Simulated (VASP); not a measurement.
# MnAs with r2SCAN: from relaxation to properties

How well does r2SCAN reproduce what experiment finds for MnAs? The cell is relaxed first, and properties follow on it. The steps: magnetic order: ferromagnetic, magnetic order: antiferromagnetic within the cell, magnetic order: antiferromagnetic, q = (0, 0, 1/2), magnetic order: antiferromagnetic, q = (1/2, 1/2, 1/2), magnetic order: antiferromagnetic, q = (1/2, 1/2, 0), the orders side by side, relaxing cell and atoms (r2SCAN), single point with fields (r2SCAN), band structure (r2SCAN), density of states (r2SCAN), zone-centre phonons (r2SCAN) and optical spectrum (r2SCAN). The start is a computed cell from the Materials Project.

Method: r2SCAN, spin-polarised from a ferromagnetic start; plane waves and PAW (Mn_pv, As), in the first sound run; inputs show where later runs differ, in VASP 6.6.1.

**Measured values to reproduce.**

“Local Symmetry Deviation from the Average Structure of MnAs Revealed by Pair Distribution Function” (2024, pmc:11337163) reports for MnAs, hexagonal NiAs-type (alpha), by synchrotron powder XRD, Rietveld (phase-pure powder from solid-state synthesis, 298 K): lattice constant a (a of hexagonal cell) 3.72132 ± 3e-05 Å [room-temperature average structure; PDF shows local orthorhombic distortion]; lattice constant c (c of hexagonal cell) 5.70548 ± 2e-05 Å [room-temperature average structure; PDF shows local orthorhombic distortion].

For MnAs, hexagonal NiAs-type (stoichiometric single crystal from earlier work, 0 K), “Tunable Second-Order Structural Transition in As-Deficient MnAs” (2024, arxiv:2408.07781) quotes earlier work: moment of Mn (saturation moment per Mn at 0 K, earlier single crystal) 3.4 ± 0.03 μB [literature value quoted from ref. [15]; 0 K value is necessarily extrapolated].

### 1. Set-up

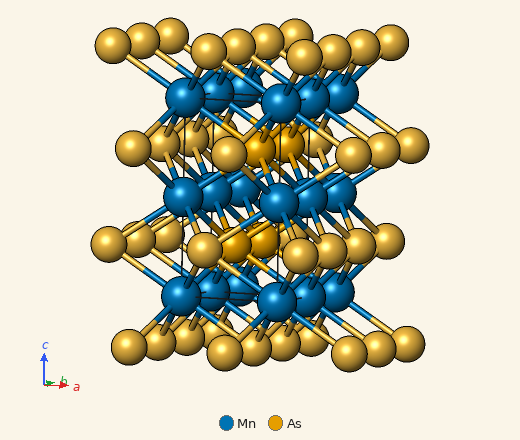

The cell as given, slightly off an axis (manganese blue, arsenic orange). 1×2×1 cells are drawn. Some periodic images of atoms are drawn too.

Structure file:

```cif
data_structure
_symmetry_space_group_name_H-M 'P6_3/mmc'
_symmetry_Int_Tables_number 194
_cell_length_a 3.7475
_cell_length_b 3.7475
_cell_length_c 5.7162
_cell_angle_alpha 90.000
_cell_angle_beta 90.000
_cell_angle_gamma 120.000
_cell_volume 69.52
loop_
_atom_site_label
_atom_site_type_symbol
_atom_site_symmetry_multiplicity
_atom_site_Wyckoff_symbol
_atom_site_fract_x
_atom_site_fract_y
_atom_site_fract_z
_atom_site_occupancy
Mn1 Mn 2 a 0.00000 0.00000 0.00000 1
As1 As 2 c 0.66667 0.33333 0.75000 1
```

### 2. Magnetic order: ferromagnetic

The properties of a magnet depend on its order, so a few collinear patterns are compared first on the cell as listed, beginning with all moments parallel. r2SCAN adds the kinetic-energy density, costs more than a GGA and is run with LASPH.

INCAR

```
SYSTEM = MnAs
PREC = Accurate
ENCUT = 400
EDIFF = 1E-06
NELM = 100
ISMEAR = 0
SIGMA = 0.05
LREAL = .FALSE.
ALGO = Normal
METAGGA = R2SCAN
LASPH = .TRUE.
NBANDS = 31
ISPIN = 2
MAGMOM = 4 4 0 0
LMAXMIX = 4
LORBIT = 11
LWAVE = .FALSE.
LCHARG = .FALSE.
KPAR = 8
ISIF = 2
```

POSCAR

```
MnAs
1.0
    3.7474839740      0.0000000000      0.0000000000
   -1.8737419870      3.2454163217      0.0000000000
    0.0000000000      0.0000000000      5.7162292751
Mn As
2 2
Direct
    0.0000000000      0.0000000000      0.0000000000
    0.0000000000      0.0000000000      0.5000000000
    0.6666666700      0.3333333300      0.7500000000
    0.3333333300      0.6666666700      0.2500000000
```

KPOINTS

```
Automatic mesh
0
Gamma
7 7 4
0 0 0
```

The projector-augmented-wave data sets are Mn_pv and As (PBE family, release 64).

Launch:

```sh
mpirun -np 8 vasp_std
```

The log of the run:

```text
[banner, memory and clock lines left out]
running    8 mpi-ranks, on    1 nodes
 distrk:  each k-point on    1 cores,    8 groups
 distr:  one band on    1 cores,    1 groups

 POSCAR found type information on POSCAR MnAs
 POSCAR found :  2 types and       4 ions
|                                                                             |
|           W    W    AA    RRRRR   N    N  II  N    N   GGGG   !!!           |
|           W    W   A  A   R    R  NN   N  II  NN   N  G    G  !!!           |
|           W    W  A    A  R    R  N N  N  II  N N  N  G       !!!           |
|           W WW W  AAAAAA  RRRRR   N  N N  II  N  N N  G  GGG   !            |
|           WW  WW  A    A  R   R   N   NN  II  N   NN  G    G                |
|           W    W  A    A  R    R  N    N  II  N    N   GGGG   !!!           |
|                                                                             |
|     For optimal performance we recommend to set                             |
|       NCORE = 2 up to number-of-cores-per-socket                            |
|     NCORE specifies how many cores store one orbital (NPAR=cpu/NCORE).      |
|     This setting can greatly improve the performance of VASP for DFT.       |
|     The default, NCORE=1 might be grossly inefficient on modern             |
|     multi-core architectures or massively parallel machines. Do your        |
|     Unfortunately you need to use the default for GW and RPA                |
|     calculations (for HF NCORE is supported but not extensively tested      |
|     yet).                                                                   |
|                                                                             |

|                                                                             |
|               ----> ADVICE to this user running VASP <----                  |
|                                                                             |
|     You enforced a specific xc type in the INCAR file but a different       |
|     [... a line on the potential file left out ...]
|     I HOPE YOU KNOW WHAT YOU ARE DOING!                                     |
|                                                                             |

 LDA part: xc-table for (None), standard interpolation
 POSCAR, INCAR and KPOINTS ok, starting setup
 FFT: planning ... GRIDC
 FFT: planning ... GRID_SOFT
 FFT: planning ... GRID
 WAVECAR not read
 entering main loop
       N       E                     dE             d eps       ncg     rms          rms(c)
DAV:   1     0.272918945023E+03    0.27292E+03   -0.17695E+04  3288   0.107E+03
DAV:   2    -0.516427619972E+02   -0.32456E+03   -0.30872E+03  3109   0.333E+02
DAV:   3    -0.688963086221E+02   -0.17254E+02   -0.16974E+02  3480   0.862E+01
DAV:   4    -0.691517828890E+02   -0.25547E+00   -0.25526E+00  3165   0.105E+01
DAV:   5    -0.691557253926E+02   -0.39425E-02   -0.39424E-02  3502   0.139E+00    0.175E+01
DAV:   6    -0.624297256119E+02    0.67260E+01   -0.26517E+01  3256   0.571E+01    0.206E+01
DAV:   7    -0.605749605791E+02    0.18548E+01   -0.65431E+00  3298   0.293E+01    0.699E+00
DAV:   8    -0.608373292738E+02   -0.26237E+00   -0.41106E-01  3305   0.449E+00    0.450E+00
DAV:   9    -0.607800956191E+02    0.57234E-01   -0.21270E-01  3257   0.380E+00    0.249E+00
DAV:  10    -0.608409971213E+02   -0.60902E-01   -0.51946E-02  3179   0.183E+00    0.140E+00
DAV:  11    -0.608612566458E+02   -0.20260E-01   -0.20311E-02  3279   0.121E+00    0.273E-01
DAV:  12    -0.608620283521E+02   -0.77171E-03   -0.23962E-03  3123   0.288E-01    0.125E-01
DAV:  13    -0.608619721033E+02    0.56249E-04   -0.28802E-04  3395   0.129E-01    0.723E-02
DAV:  14    -0.608620834154E+02   -0.11131E-03   -0.10447E-04  3095   0.813E-02    0.318E-02
DAV:  15    -0.608621470189E+02   -0.63603E-04   -0.16855E-05  3369   0.328E-02    0.868E-03
DAV:  16    -0.608621346988E+02    0.12320E-04   -0.20746E-06  2596   0.824E-03    0.551E-03
DAV:  17    -0.608621313789E+02    0.33199E-05   -0.46005E-07  1607   0.589E-03    0.157E-03
DAV:  18    -0.608621319615E+02   -0.58258E-06   -0.65471E-08  1551   0.182E-03
   1 F= -.60862132E+02 E0= -.60861135E+02  d E =-.199488E-02  mag=     7.3475
```

The job ended after 1.7 min (8 MPI ranks of AMD EPYC 7R43, shared host; peak memory 1.5 GiB; 11 min of CPU time).

Lines that name or quote the potential files are left out of all logs, and their timing lines are given in words.

Parts of OUTCAR (step 2):

```text
ion  position               nearest neighbor table
   1  0.000  0.000  0.000-   3 2.59   4 2.59   4 2.59   3 2.59   3 2.59   4 2.59   2 2.86   2 2.86

  LATTYP: Found a hexagonal cell.
 ALAT       =     3.7474839740
 C/A-ratio  =     1.5253512263

 Subroutine GETGRP returns: Found 24 space group operations
 (whereof 12 operations were pure point group operations)

The static configuration has the point symmetry D_3d.
 The point group associated with its full space group is D_6h.

 Found     24 irreducible k-points:

   k-points           NKPTS =     24   k-points in BZ     NKDIM =     24   number of bands    NBANDS=     31

   dimension x,y,z NGX =    24 NGY =   24 NGZ =   40
   dimension x,y,z NGXF=    48 NGYF=   48 NGZF=   80

   ENCUT  =  400.0 eV  29.40 Ry    5.42 a.u.   6.11  6.11  9.32*2*pi/ulx,y,z

   NELECT =      36.0000    total number of electrons

 k-points in reciprocal lattice and weights: Automatic mesh
   0.00000000  0.00000000  0.00000000       0.005
   0.14285714 -0.00000000  0.00000000       0.031
   0.28571429 -0.00000000  0.00000000       0.031
   0.42857143 -0.00000000  0.00000000       0.031
   0.14285714  0.14285714  0.00000000       0.031
   0.28571429  0.14285714  0.00000000       0.061
   0.42857143  0.14285714  0.00000000       0.031
   0.28571429  0.28571429  0.00000000       0.031
   0.00000000  0.00000000  0.25000000       0.010
[...]
0.42857143  0.14285714  0.50000000       0.031
   0.28571429  0.28571429  0.50000000       0.031

 average (electrostatic) potential at core
       1 -73.8373       2 -73.8373       3 -52.5037       4 -52.5037

 E-fermi :   6.7094

 spin component 1
 k-point     1 :       0.0000    0.0000    0.0000
  band No.  band energies     occupation
    ...
     15       2.9892      1.00000
     16       2.9896      1.00000
     17       3.7663      1.00000
     18       3.7664      1.00000
     19       5.0712      1.00000
     20       7.0243      0.00000
     21       7.0243      0.00000
     22       8.0954      0.00000
     23       9.0343      0.00000
     24       9.0344      0.00000
    ...

 k-point     2 :       0.1429   -0.0000    0.0000
  band No.  band energies     occupation
    ...
     17       3.6830      1.00000
     18       3.7596      1.00000
     19       5.0255      1.00000
     20       5.5926      1.00000
     21       6.4990      1.00000
     22       7.7763      0.00000
     23       8.2935      0.00000
     24       9.0932      0.00000
     25      11.7020      0.00000
     26      12.9104      0.00000
    ...

 k-point     3 :       0.2857   -0.0000    0.0000
  band No.  band energies     occupation
    ...
     18       3.7444      1.00000
     19       4.1449      1.00000
     20       4.8295      1.00000
     21       5.4461      1.00000
     22       6.2648      1.00000
     23       8.1344      0.00000
     24       9.2436      0.00000
     25      11.4280      0.00000
     26      12.4246      0.00000
     27      12.6128      0.00000
    ...

 k-point     4 :       0.4286   -0.0000    0.0000
  band No.  band energies     occupation
    ...
     18       3.6319      1.00000
     19       3.7336      1.00000
     20       4.2264      1.00000
     21       4.5136      1.00000
     22       5.3247      1.00000
     23       7.2593      0.00000
     24       9.3553      0.00000
     25      11.2233      0.00000
     26      11.6419      0.00000
     27      12.3009      0.00000
    ...

 k-point     5 :       0.1429    0.1429    0.0000
  band No.  band energies     occupation
    ...
     17       3.5966      1.00000
     18       3.7424      1.00000
     19       4.3938      1.00000
     20       4.9286      1.00000
     21       5.2960      1.00000
     22       7.8031      0.00000
     23       7.9523      0.00000
     24       8.3210      0.00000
     25      12.2900      0.00000
     26      13.0710      0.00000
    ...

 k-point     6 :       0.2857    0.1429    0.0000
  band No.  band energies     occupation
    ...
     18       3.6291      1.00000
     19       3.7286      1.00000
     20       4.3359      1.00000
     21       4.6774      1.00000
     22       6.3806      1.00000
     23       7.5678      0.00000
     24       7.9377      0.00000
     25      10.7884      0.00000
     26      12.5313      0.00000
     27      13.5605      0.00000
    ...

  Total       -0.1292284     -0.1292284     -0.0979511      0.0000000      0.0000000      0.0000000
  in kB       -2.9781648     -2.9781648     -2.2573572      0.0000000      0.0000000      0.0000000
  external PRESSURE =      -2.7378956 kB  Pullay stress =       0.0000000 kB

  energy-cutoff  :      400.00
  volume of cell :       69.52
      direct lattice vectors                 reciprocal lattice vectors
     3.747483974  0.000000000  0.000000000     0.266845704  0.154063439  0.000000000
    -1.873741987  3.245416322  0.000000000     0.000000000  0.308126878  0.000000000
     0.000000000  0.000000000  5.716229275     0.000000000  0.000000000  0.174940499

 POSITION                                       TOTAL-FORCE (eV/Angst)
 -----------------------------------------------------------------------------------
      0.00000      0.00000      0.00000         0.000000      0.000000      0.000000
      0.00000      0.00000      2.85811         0.000000      0.000000      0.000000
      1.87374      1.08181      4.28717        -0.000000      0.000000      0.000000
     -0.00000      2.16361      1.42906         0.000000     -0.000000     -0.000000
 -----------------------------------------------------------------------------------
    total drift:                                0.000000     -0.000000     -0.000000

  FREE ENERGIE OF THE ION-ELECTRON SYSTEM (eV)
  ---------------------------------------------------
  free  energy   TOTEN  =       -60.8621319615 eV

  energy  without entropy=      -60.8601370844  energy(sigma->0) =      -60.86113452

 total charge
# of ion       s       p       d       tot
------------------------------------------
    1        0.296   6.244   4.970  11.511
    2        0.296   6.244   4.970  11.511
    3        1.236   1.575   0.042   2.853
    4        1.236   1.575   0.042   2.853
--------------------------------------------------
tot          3.065  15.637  10.025  28.728

 magnetization (x)
# of ion       s       p       d       tot
------------------------------------------
    1        0.042   0.034   3.706   3.783
    2        0.042   0.034   3.706   3.783
    3        0.021  -0.199   0.009  -0.169
    4        0.021  -0.199   0.009  -0.169
--------------------------------------------------
tot          0.126  -0.329   7.430   7.227

[... 6 further parts left out ...]
```

The k-mesh is coarse for a metal. The PAW data sets were made with PBE, which is usual practice but a small mismatch for other functionals.

Numbers from this step:

- SCF cycles: 18
- electrons: 36
- bands: 31
- irreducible k-points: 24
- symmetry operations: 24
- free energy (TOTEN): -60.8621 eV
- energy at zero smearing: -60.8611 eV
- Fermi energy: 6.709 eV
- pressure: -0.2738 GPa
- moment of the cell, from the last line of the log: 7.348 μB
- metallic: yes

Spin moment in the PAW sphere by atom:

```tsv
atom	spin moment in the PAW sphere (μB)
Mn1	3.78
Mn2	3.78
As3	-0.17
As4	-0.17
```

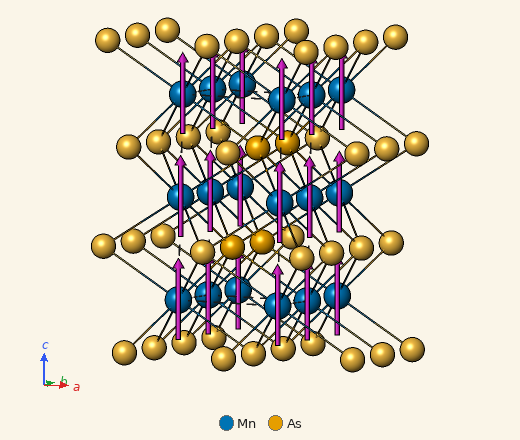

Spin moment in the PAW sphere as arrows, the longest 3.78 μB. Up and down stand for the sign. Arrows give size and sign along the axis of quantisation, drawn up and down the page. 1×2×1 cells are drawn. Some periodic images of atoms are drawn too.

The run ends ferromagnetic with a largest moment of 3.78 μB, and the mesh shows no gap.

(Continued in part 2 of 7.)

[Lines on the potential files, build, host, timing and source positions are cut from VASP's logs without a mark.]

[Logs are printed without paths, hosts, clocks, repeated set-up lines and the standing remarks that a program may print on its own settings, such as how far it seeks lower states.]

[Hosts, paths, dates, database ids (printed as entryN), source tags and the programs' standing remarks are cut or masked in the printed files.]

[A measured line is paired with the nearest computed mode of its activity, which favours agreement.]

[In band tables of VASP the shares of atoms and orbitals are scaled to a sum of 1 inside the atoms' spheres.]
